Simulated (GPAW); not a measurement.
# Al K ELNES/XANES of AlCr2 (I4/mmm) from DFT, part 2 of 3

Aim: the near-edge shape at the Al K edge of AlCr2 (I4/mmm), and what the core hole does to it.

GPAW 26.7.0; X-ray absorption from dipole matrix elements to empty bands, plane-wave PAW LDA.

So far. Step 2 (Ground state of the crystal): The mesh shows no gap, so the system is treated as a metal and the core electron is put at the Fermi level (neutral cell). Step 3 (Spectrum without a core hole, Al atom 3): Main maxima below 24 eV (height): 2.2 eV (0.60), 7.8 eV (1.43) and 14.1 eV (1.31). A K edge sees empty p states on the absorber.

### 5. Spectrum with XCH, Al atom 3

The holes are 6.3 Å apart. In GPAW the data set carries the hole's charge, so charge=0 means a charged cell and charge=-1 a neutral one. The excited electron is kept in the cell, where it fills the lowest empty states and screens the hole. After the field has converged, empty bands are computed with the density fixed and the dipole matrix elements are summed.

File xas.py:

```python
import numpy as np
from ase import Atoms
from ase.parallel import parprint, paropen
from gpaw import GPAW, PW, FermiDirac, Mixer, MixerDif, setup_paths
from gpaw.test import gen
setup_paths.insert(0, '.')
gen('Al', name='fch1s', xcname='LDA', corehole=(1, 0, 1), write_xml=True)
from gpaw.mpi import world
world.barrier()

atoms = Atoms('Cr10Al5',
    cell=[[1.46538967, 4.396169, -4.31284226],
     [4.396169, -1.46538967, -4.31284226],
     [-4.396169, 1.46538967, -4.31284226]],
    scaled_positions=[[0, 0.31549273, 0.31549273],
     [0.2, 0.51549273, 0.91549273],
     [0.4, 0.71549273, 0.51549273],
     [0.6, 0.91549273, 0.11549273],
     [0.8, 0.11549273, 0.71549273],
     [0, 0.68450727, 0.68450727],
     [0.2, 0.88450727, 0.28450727],
     [0.4, 0.08450727, 0.88450727],
     [0.6, 0.28450727, 0.48450727],
     [0.8, 0.48450727, 0.08450727],
     [0, 0, 0],
     [0.2, 0.2, 0.6],
     [0.4, 0.4, 0.2],
     [0.6, 0.6, 0.8],
     [0.8, 0.8, 0.4]],
    magmoms=[3.0, 3.0, 3.0, 3.0, 3.0, 3.0, 3.0, 3.0, 3.0, 3.0, 0.0, 0.0, 0.0, 0.0, 0.0],
    pbc=True)
atoms.calc = calc = GPAW(legacy_gpaw=True, mode=PW(430, force_complex_dtype=True), xc='LDA', setups={10: 'fch1s'},
    kpts={'size': (4, 4, 4), 'gamma': True}, occupations=FermiDirac(0.1),
    charge=-1, mixer=MixerDif(0.05, 8, 50), maxiter=150,
    convergence={'density': 0.0001, 'eigenstates': 1e-6}, txt='scf.txt')
energy = atoms.get_potential_energy() + calc.get_reference_energy()
ef = calc.get_fermi_level()
out = dict(energy=energy, fermi=ef, forces=atoms.get_forces().tolist(), magmoms=atoms.get_magnetic_moments().tolist())
parprint(f'all-electron energy {energy:.4f} eV, Fermi level {ef:.4f} eV')
ev = np.array([[calc.get_eigenvalues(k, s) for k in range(len(calc.get_ibz_k_points()))] for s in range(calc.get_number_of_spins())])
out['homo'], out['lumo'], out['counts'] = ev[ev < ef].max(), ev[ev > ef].min(), sorted(set((ev < ef).sum((0, 2)).tolist()))
out['filled'] = (ev[:, 0] < ef).sum(1).tolist()

from ase.units import Ha
from gpaw.xas import dipole_matrix_elements
nb = int(calc.get_number_of_electrons() / 2) + 163
top, nb = nb, nb + 8 + nb // 12
nscf = calc.fixed_density(kpts={'size': (5, 5, 5), 'gamma': True}, nbands=nb,
    convergence={'bands': top, 'eigenstates': 5e-3}, maxiter=60, txt='nscf.txt')
cell = atoms.cell.array
ops = [cell.T @ U.T @ np.linalg.inv(cell.T) for U in nscf.wfs.kd.symmetry.op_scc]
E = np.arange(-6, 34, 0.1)
fwhm = np.interp(E, [4, 25], [0.9, 3.5])
Y, X, zero, highest = 0, 0, 1e9, 1e9
for spin in range(nscf.get_number_of_spins()):
    wfs = nscf.wfs
    mine = wfs.bd.get_slice()  # this rank's bands
    A = dipole_matrix_elements(wfs.setups[10])
    eps = np.zeros((wfs.kd.nibzkpts, nb))
    d = np.zeros((3, A.shape[1], wfs.kd.nibzkpts, nb), complex)
    for kpt in wfs.kpt_u:
        if kpt.s == spin and 10 in kpt.P_ani:
            eps[kpt.k, mine] = kpt.eps_n * Ha
            d[:, :, kpt.k, mine] = (kpt.weight * wfs.nspins / 2) ** 0.5 * np.inner(A, kpt.P_ani[10])
    world.sum(eps)
    world.sum(d)
    T = np.einsum('amkn,bmkn->abkn', d, d.conj()).real
    T = sum(np.einsum('ai,ijkn,bj->abkn', R, T, R) for R in ops) / len(ops)
    empty = eps > ef
    zero, highest = min(zero, eps[empty].min()), min(highest, eps[:, top - 1].min())
    lines = [(eps, T, empty)] if spin == 0 else lines + [(eps, T, empty)]
for eps, T, empty in lines:
    f = np.einsum('aakn->akn', T).reshape(3, -1)
    x = eps.ravel() - zero
    w = np.interp(x, E, fwhm) / 2.35482
    g = np.exp(-0.5 * ((E[:, None] - x) / w) ** 2) / (w * (2 * np.pi) ** 0.5)
    Y = Y + (f * empty.ravel()) @ g.T
    X = X + (f * ~empty.ravel()) @ g.T
out.update(E=E.round(2).tolist(), xas=Y.tolist(), xes=X.tolist(), zero=zero, valid=highest - zero, nk=len(eps), nb=nb)
for i in range(0, len(E), 10):
    parprint(f'{E[i]:7.2f}', *(f'{v:10.3e}' for v in Y[:, i]))
import json
with paropen('out.json', 'w') as f:
    json.dump(out, f)
```

Started as:

```sh
$ OMP_NUM_THREADS=1 mpirun -n 4 gpaw python xas.py
```

Numbers of over 12 decimals in the logs are rounded to 6 here.

The program printed:

```text
Input parameters:
  charge: -1
  convergence: {density: 0.0001,
                eigenstates: 1e-06}
  kpts: {gamma: True,
         size: (4, 4, 4)}
  maxiter: 150
  mixer: {backend: pulay,
          beta: 0.05,
          method: difference,
          nmaxold: 8,
          weight: 50}
  mode: {ecut: 430.0,
         force_complex_dtype: True,
         name: pw}
  occupations: {fixmagmom: False,
                name: fermi-dirac,
                width: 0.1}
  setups: {10: fch1s}

Initialize ...

[... PAW data sets ...]

Reference energy: -316585.901502  # eV

Spin-polarized calculation.
Initial magnetic moment: 30.000000

[... convergence settings ...]
Symmetries present (total): 8
  [... symmetry matrices ...]

64 k-points: 4 x 4 x 4 Monkhorst-Pack grid + [1/8,1/8,1/8]
14 k-points in the irreducible part of the Brillouin zone
       k-points in crystal coordinates                weights
   0:     0.00000000    0.00000000    0.00000000          1/64
   1:     0.25000000   -0.25000000   -0.25000000          2/64
   2:     0.25000000    0.00000000    0.00000000          4/64
   3:     0.25000000    0.25000000   -0.25000000          4/64
   4:     0.25000000    0.25000000    0.00000000          8/64
   5:     0.25000000    0.25000000    0.25000000          2/64
   6:     0.50000000    0.00000000    0.00000000          2/64
   7:     0.50000000    0.00000000    0.25000000          8/64
   8:     0.50000000    0.25000000   -0.25000000          4/64
   9:     0.50000000    0.25000000    0.00000000          8/64
          ...
  13:     0.50000000    0.50000000    0.50000000          1/64

Wave functions: Plane wave expansion
  Cutoff energy: 430.000 eV
  Number of coefficients (min, max): 3735, 3806
  Pulay-stress correction: 0.000000 eV/Ang^3 (de/decut=0.000000)
  Using FFTW library
  Wavefunction extrapolation:
    Improved wavefunction reuse through dual PAW basis

Occupation numbers: Fermi-Dirac:
  width: 0.1000  # eV

Eigensolver
   Davidson(niter=2)

Densities:
  Coarse grid: 32*32*32 grid
  Fine grid: 64*64*64 grid
  Total Charge: 0.000000

Density mixing:
  Method: difference
  Backend: pulay
  Linear mixing parameter: 0.05
  old densities: 8
  Width of damping distribution: 1.1
  Damping of long wavelength oscillations: 50

[... Hamiltonian set-up ...]
Number of atoms: 15
Number of atomic orbitals: 110
Number of bands in calculation: 68
Number of valence electrons: 76
Bands to converge: occupied

... initialized

Initializing position-dependent things.

Density initialized from atomic densities
Creating initial wave functions:
  68 bands from LCAO basis set

              Al

              Cr
            Al     Al
         Cr     Cr     Cr
             Cr
            CrCr   Cr Cr  Cr

                Al     Al

Atomic positions and initial magnetic moments

Positions:
   0 Cr    -0.000000    0.000000   -2.721341    ( 0.0000,  0.0000,  3.0000)
   1 Cr    -1.465390    1.465390   -7.034183    ( 0.0000,  0.0000,  3.0000)
   2 Cr     1.465390    1.465390   -7.034183    ( 0.0000,  0.0000,  3.0000)
   3 Cr     4.396169    1.465390   -7.034183    ( 0.0000,  0.0000,  3.0000)
   4 Cr    -1.465390    4.396169   -7.034183    ( 0.0000,  0.0000,  3.0000)
   5 Cr     0.000000   -0.000000   -5.904344    ( 0.0000,  0.0000,  3.0000)
   6 Cr     2.930779   -0.000000   -5.904344    ( 0.0000,  0.0000,  3.0000)
[...]
12 Al     1.465390    1.465390   -4.312842    ( 0.0000,  0.0000,  0.0000)
  13 Al     0.000000    2.930779   -8.625685    ( 0.0000,  0.0000,  0.0000)
  14 Al     2.930779    2.930779   -8.625685    ( 0.0000,  0.0000,  0.0000)

Unit cell:
           periodic     x           y           z      points  spacing
  1. axis:    yes    1.465390    4.396169   -4.312842    32     0.1448
  2. axis:    yes    4.396169   -1.465390   -4.312842    32     0.1631
[...]
iter:  40  -152.553549c  -5.27  -3.97    +0.0139
iter:  41  -152.553547c  -5.53  -3.83    +0.0139
iter:  42  -152.553552c  -5.87  -4.40c   +0.0139
iter:  43  -152.553549c  -6.23c -4.45c   +0.0139

Converged after 43 iterations.

Dipole moment: (-0.000000, 0.000000, -0.000000) |e|*Ang

Total magnetic moment: (0.000000, 0.000000, 0.013923)
Local magnetic moments:
   0 Cr ( 0.000000,  0.000000,  0.003566)
   1 Cr ( 0.000000,  0.000000,  0.004745)
   2 Cr ( 0.000000,  0.000000,  0.004745)
   3 Cr ( 0.000000,  0.000000,  0.004745)
   4 Cr ( 0.000000,  0.000000,  0.004745)
   5 Cr ( 0.000000,  0.000000,  0.003566)
   6 Cr ( 0.000000,  0.000000,  0.004745)
   7 Cr ( 0.000000,  0.000000,  0.004745)
   8 Cr ( 0.000000,  0.000000,  0.004745)
   9 Cr ( 0.000000,  0.000000,  0.004745)
  10 Al ( 0.000000,  0.000000, -0.033427)
  11 Al ( 0.000000,  0.000000,  0.000443)
  12 Al ( 0.000000,  0.000000,  0.000443)
  13 Al ( 0.000000,  0.000000,  0.000443)
  14 Al ( 0.000000,  0.000000,  0.000443)

Energy contributions relative to reference atoms: (reference = -316585.901502)

Kinetic:        -68.335951
Potential:      +26.698559
External:        +0.000000
XC:            -111.787807
Entropy (-ST):   -0.387906
Local:           +1.065602
SIC:             +0.000000
--------------------------
Free energy:   -152.747502
Extrapolated:  -152.553549

Spin contamination: 2.094581 electrons
Showing only first 2 kpts
                      Up                     Down
 Kpt  Band  Eigenvalues  Occupancy  Eigenvalues  Occupancy
  0    36      9.12569    0.99938      9.12932    0.99935
  0    37      9.76722    0.72411      9.77126    0.71597
  0    38      9.76722    0.72411      9.77126    0.71597
  0    39      9.92335    0.35519      9.92179    0.35875

  1    36      9.83154    0.57976      9.83333    0.57538
  1    37      9.83507    0.57112      9.83821    0.56342
  1    38      9.84358    0.55018      9.84714    0.54135
  1    39     10.70302    0.00023     10.69740    0.00024

Fermi level: 9.86371

No gap
No difference between direct/indirect transitions

Forces in eV/Ang:
  0 Cr   -0.00000    0.00000    0.36589
  1 Cr    0.27407   -0.26536   -0.09561
  2 Cr   -0.26536   -0.27407   -0.09561
  3 Cr    0.26536    0.27407   -0.09561
  4 Cr   -0.27407    0.26536   -0.09561
  5 Cr   -0.00000    0.00000   -0.36589
  6 Cr    0.27407   -0.26536    0.09561
[...]
12 Al   -0.00970   -0.08704    0.00000
 13 Al    0.00970    0.08704    0.00000
 14 Al   -0.08704    0.00970    0.00000
Scalar-relativistic atomic LDA calculation for Al (Aluminium, Z=13)
Core hole in 1s state (1s occupation: 1.0)
450 radial gridpoints.
|------------------------------------------------|
|------------------------------------------------|
[... the atom generator's iteration count ...]

Energy contributions:
-------------------------
Kinetic:     +183.893595
XC:           -14.209497
Potential:   -353.628519
-------------------------
Total:       -183.944421

state      eigenvalue         ekin         rmax
-----------------------------------------------
1s^1.0 :   -60.362648    82.057235        0.077
2s^2.0 :    -5.188665    12.296859        0.473
2p^6.0 :    -3.893101    12.072890        0.390
3s^2.0 :    -0.683483     1.740987        1.779
3p^1.0 :    -0.437761     1.323330        2.009
-----------------------------------------------
(units: Bohr and Hartree)

Generating PAW setup
Kinetic energy of the core from tauc = 179.402319
Cutoffs:
rc(s)=2.050
rc(p)=2.050
rc(d)=2.050
rc(vbar)=1.845
rc(comp)=2.050
rc(nct)=2.050

Kinetic energy of the core states: 179.088292
Charge: 1.0
Core electrons: 9.0
Valence electrons: 3.0
Pseudo-core charge: 0.169630
Shape function alpha=2.380
Pseudo-electron charge 3.431685
state    eigenvalue         norm
--------------------------------
3s(2) :    -0.683483     1.126964
*s    :     0.316517
3p(1) :    -0.437761     1.008127
*p    :     0.562239
*d    :     0.000000
--------------------------------

Diagonalizing with gridspacing h=0.050

state   all-electron     PAW
-------------------------------
3s:      -0.683483    -0.683641
3p:      -0.437761    -0.437937
*d:                   -0.137096
*f:                   -0.021062
-------------------------------
all-electron energy -316738.4551 eV, Fermi level 9.8637 eV
  -6.00  1.244e-61  1.244e-61  2.755e-62
  -5.00  3.201e-45  3.201e-45  7.322e-46
  -4.00  9.424e-32  9.424e-32  2.253e-32
  -3.00  3.282e-21  3.282e-21  8.289e-22
  -2.00  1.437e-13  1.437e-13  3.892e-14
  -1.00  9.261e-09  9.261e-09  3.069e-09
  -0.00  1.411e-06  1.411e-06  1.205e-06
[...]
31.00  1.504e-05  1.504e-05  1.281e-05
  32.00  1.376e-05  1.376e-05  1.229e-05
  33.00  1.340e-05  1.340e-05  1.309e-05
```

Run time: 3.8 min. Hardware: 4 MPI ranks of Intel Xeon Platinum 8488C (Sapphire Rapids), shared host; peak memory 0.85 GiB; 15 min of CPU time.

The Al K spectrum, Al atom 3, excited-electron core hole (neutral cell) (energy from the lowest empty level; intensity scaled to a mean of 1 over the first 20 eV; polarised curves are means over the symmetry-equivalent atoms):

| E (eV) | isotropic | ε ⊥ c | ε ∥ c |
| --- | --- | --- | --- |
| -2.0 | 0.00 | 0.00 | 0.00 |
| -0.5 | 0.01 | 0.02 | 0.01 |
| 1.0 | 0.40 | 0.31 | 0.59 |
| 2.5 | 0.84 | 0.98 | 0.58 |
| 4.0 | 0.70 | 0.82 | 0.45 |
| 5.5 | 1.49 | 1.87 | 0.72 |
| 7.0 | 1.64 | 1.48 | 1.94 |
| 8.5 | 1.45 | 1.29 | 1.77 |
| 10.0 | 1.12 | 0.91 | 1.54 |
| 11.5 | 0.96 | 0.75 | 1.39 |
| 13.0 | 1.06 | 1.17 | 0.83 |
| 14.5 | 1.00 | 1.13 | 0.75 |
| 16.0 | 0.83 | 0.85 | 0.78 |
| 17.5 | 0.82 | 0.79 | 0.86 |
| 19.0 | 0.78 | 0.76 | 0.81 |
| 20.5 | 0.71 | 0.72 | 0.69 |
| 22.0 | 0.62 | 0.64 | 0.59 |
| 23.5 | 0.58 | 0.55 | 0.64 |
| 25.0 | 0.62 | 0.56 | 0.74 |
| 26.5 | 0.73 | 0.70 | 0.78 |
| 28.0 | 0.92 | 0.93 | 0.88 |

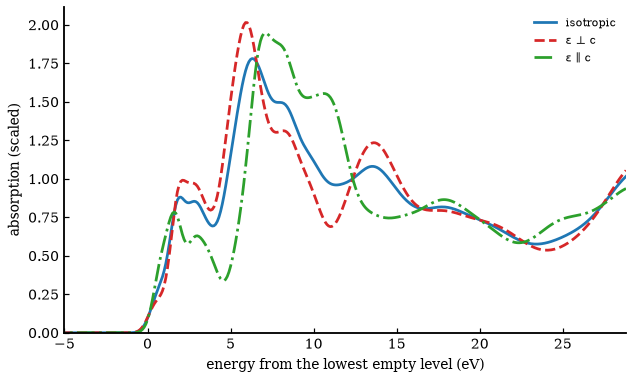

The Al K edge, Al atom 3, excited-electron core hole (neutral cell): main maxima at 2.0, 6.3 and 13.5 eV.

Main maxima below 24 eV (height): 2.0 eV (0.88), 6.3 eV (1.78) and 13.5 eV (1.08). 

The total-energy difference is 1548.82 eV.

### 6. Spectrum with FCH, Al atom 3

The holes are 6.3 Å apart. In GPAW the data set carries the hole's charge, so charge=0 means a charged cell and charge=-1 a neutral one. The excited electron is left out and a uniform background balances the charge. After the field has converged, empty bands are computed with the density fixed and the dipole matrix elements are summed.

Changed against the first core-hole run: core hole to FCH.

Changes to xas.py since step 5:

```diff
@@ -33,3 +33,3 @@
     kpts={'size': (4, 4, 4), 'gamma': True}, occupations=FermiDirac(0.1),
-    charge=-1, mixer=MixerDif(0.05, 8, 50), maxiter=150,
+    charge=0, mixer=MixerDif(0.05, 8, 50), maxiter=150,
     convergence={'density': 0.0001, 'eigenstates': 1e-6}, txt='scf.txt')
```

The program printed:

```text
Input parameters:
  convergence: {density: 0.0001,
                eigenstates: 1e-06}
  kpts: {gamma: True,
         size: (4, 4, 4)}
  maxiter: 150
  mixer: {backend: pulay,
          beta: 0.05,
          method: difference,
          nmaxold: 8,
          weight: 50}
  mode: {ecut: 430.0,
         force_complex_dtype: True,
         name: pw}
  occupations: {fixmagmom: False,
                name: fermi-dirac,
[...]
3s:      -0.683483    -0.683641
3p:      -0.437761    -0.437937
*d:                   -0.137096
*f:                   -0.021062
-------------------------------
all-electron energy -316748.2279 eV, Fermi level 9.7158 eV
  -6.00  8.369e-61  8.369e-61  1.181e-61
  -5.00  2.023e-44  2.023e-44  2.736e-45
  -4.00  5.320e-31  5.320e-31  6.857e-32
  -3.00  1.544e-20  1.544e-20  1.897e-21
[...]
32.00  1.398e-05  1.398e-05  1.229e-05
  33.00  1.339e-05  1.339e-05  1.283e-05
[key lines of the parts left out:]
Converged after 40 iterations.
Dipole moment: (-0.000000, 0.000000, -0.000000) |e|*Ang
Free energy:   -162.536636
Fermi level: 9.71580
```

Elapsed: 3.7 min, on 4 MPI ranks; peak memory 0.85 GiB; 15 min of CPU time.

| E (eV) | first run | this run |
| --- | --- | --- |
| -2.0 | 0.00 | 0.00 |
| -1.0 | 0.00 | 0.00 |
| 0.0 | 0.09 | 0.10 |
| 1.0 | 0.40 | 0.37 |
| 2.0 | 0.88 | 0.87 |
| 3.0 | 0.84 | 0.85 |
| 4.0 | 0.70 | 0.70 |
| 5.0 | 1.15 | 1.06 |
| 6.0 | 1.74 | 1.68 |
| 7.0 | 1.64 | 1.68 |
| 8.0 | 1.50 | 1.49 |
| 9.0 | 1.32 | 1.37 |
| 10.0 | 1.12 | 1.14 |
| 11.0 | 0.97 | 0.99 |
| 12.0 | 0.98 | 0.97 |
| 13.0 | 1.06 | 1.04 |
| 14.0 | 1.06 | 1.08 |
| 15.0 | 0.93 | 0.96 |
| 16.0 | 0.83 | 0.84 |
| 17.0 | 0.81 | 0.81 |
| 18.0 | 0.82 | 0.82 |
| 19.0 | 0.78 | 0.79 |
| 20.0 | 0.73 | 0.74 |
| 21.0 | 0.68 | 0.70 |
| 22.0 | 0.62 | 0.64 |
| 23.0 | 0.58 | 0.59 |
| 24.0 | 0.58 | 0.58 |
| 25.0 | 0.62 | 0.62 |
| 26.0 | 0.68 | 0.67 |
| 27.0 | 0.78 | 0.76 |
| 28.0 | 0.92 | 0.89 |

The scaled spectrum changes by 3 % r.m.s. The highest intensity below 16 eV goes from 6.3 eV (1.78) to 6.4 eV (1.78).

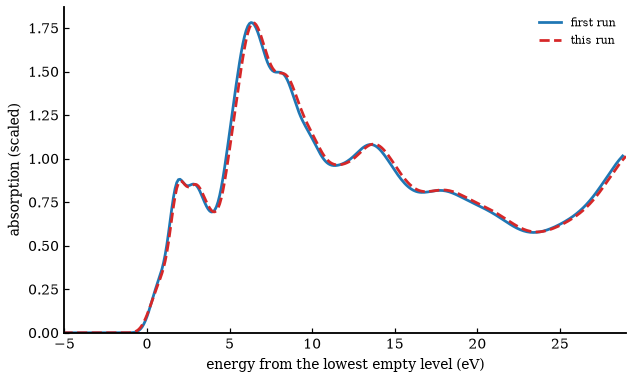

The effect of the change (core hole to FCH).

The photon energy of the zero moves by -0.06 eV.

### 7. Cell without a hole, the energy reference

The cell and mesh change for the next run, so it gets a reference energy of its own.

File scf.py:

```python
import numpy as np
from ase import Atoms
from ase.parallel import parprint, paropen
from gpaw import GPAW, PW, FermiDirac, Mixer, MixerDif, setup_paths
from gpaw.test import gen
setup_paths.insert(0, '.')
gen('Al', name='nch1s', xcname='LDA', corehole=(1, 0, 0), write_xml=True)
from gpaw.mpi import world
world.barrier()

atoms = Atoms('Cr2Al',
    cell=[[0, -2.93077934, 0],
     [-2.93077934, 0, 0],
     [1.46538967, -1.46538967, -4.31284226]],
    scaled_positions=[[0.68450727, 0.31549273, 0.63098546],
     [0.31549273, 0.68450727, 0.36901454],
     [0, 0, 0]],
    magmoms=[3.0, 3.0, 0.0],
    pbc=True)
atoms.calc = calc = GPAW(legacy_gpaw=True, mode=PW(430, force_complex_dtype=True), xc='LDA', setups={2: 'nch1s'},
    kpts={'size': (6, 6, 6), 'gamma': True}, occupations=FermiDirac(0.1),
    charge=0, mixer=MixerDif(0.05, 8, 50), maxiter=150,
    convergence={'density': 0.0001, 'eigenstates': 1e-6}, txt='scf.txt')
energy = atoms.get_potential_energy() + calc.get_reference_energy()
ef = calc.get_fermi_level()
out = dict(energy=energy, fermi=ef, forces=atoms.get_forces().tolist(), magmoms=atoms.get_magnetic_moments().tolist())
parprint(f'all-electron energy {energy:.4f} eV, Fermi level {ef:.4f} eV')
ev = np.array([[calc.get_eigenvalues(k, s) for k in range(len(calc.get_ibz_k_points()))] for s in range(calc.get_number_of_spins())])
out['homo'], out['lumo'], out['counts'] = ev[ev < ef].max(), ev[ev > ef].min(), sorted(set((ev < ef).sum((0, 2)).tolist()))
out['filled'] = (ev[:, 0] < ef).sum(1).tolist()
import json
with paropen('out.json', 'w') as f:
    json.dump(out, f)
```

Started as:

```sh
$ OMP_NUM_THREADS=1 mpirun -n 4 gpaw python scf.py
```

The program printed:

```text
Input parameters:
  convergence: {density: 0.0001,
                eigenstates: 1e-06}
  kpts: {gamma: True,
         size: (6, 6, 6)}
  maxiter: 150
  mixer: {backend: pulay,
          beta: 0.05,
          method: difference,
          nmaxold: 8,
          weight: 50}
  mode: {ecut: 430.0,
         force_complex_dtype: True,
         name: pw}
  occupations: {fixmagmom: False,
                name: fermi-dirac,
[...]
warnings.warn(
<dir> UserWarning: Using symmetrized grid: (24,24,24).

  warnings.warn('Using symmetrized grid: ({},{},{}).\n'.format(*N_c))
<dir> UserWarning: Using symmetrized grid: (24,24,24).

  warnings.warn('Using symmetrized grid: ({},{},{}).\n'.format(*N_c))
<dir> UserWarning: Using symmetrized grid: (24,24,24).

  warnings.warn('Using symmetrized grid: ({},{},{}).\n'.format(*N_c))
all-electron energy -63657.4602 eV, Fermi level 9.6799 eV
[key lines of the parts left out:]
Converged after 31 iterations.
Dipole moment: (0.000000, -0.000000, -0.000000) |e|*Ang
Free energy:    -25.712540
Fermi level: 9.67988
```

The job ended after 18 s (4 MPI ranks; peak memory 0.3 GiB; 71 s of CPU time).

(Part 2 of 3 ends here.)

[Banner, clock and machine lines of the logs are left out without a mark of their own.]

[Logs are printed without paths, hosts, clocks, repeated set-up lines and the standing remarks that a program may print on its own settings, such as how far it seeks lower states.]

[Hosts, paths, dates, database ids (printed as entryN), source tags and the programs' standing remarks are cut or masked in the printed files.]

[Lists of maxima count a maximum above −3 eV only where it reaches 4 % of the highest in the window and stands out from its surroundings by 2 % of it (1.5 % where it reaches 55 %); shoulders and weaker maxima are passed over, and of the rest the first, up to two pre-edge ones and the few strongest are named.]
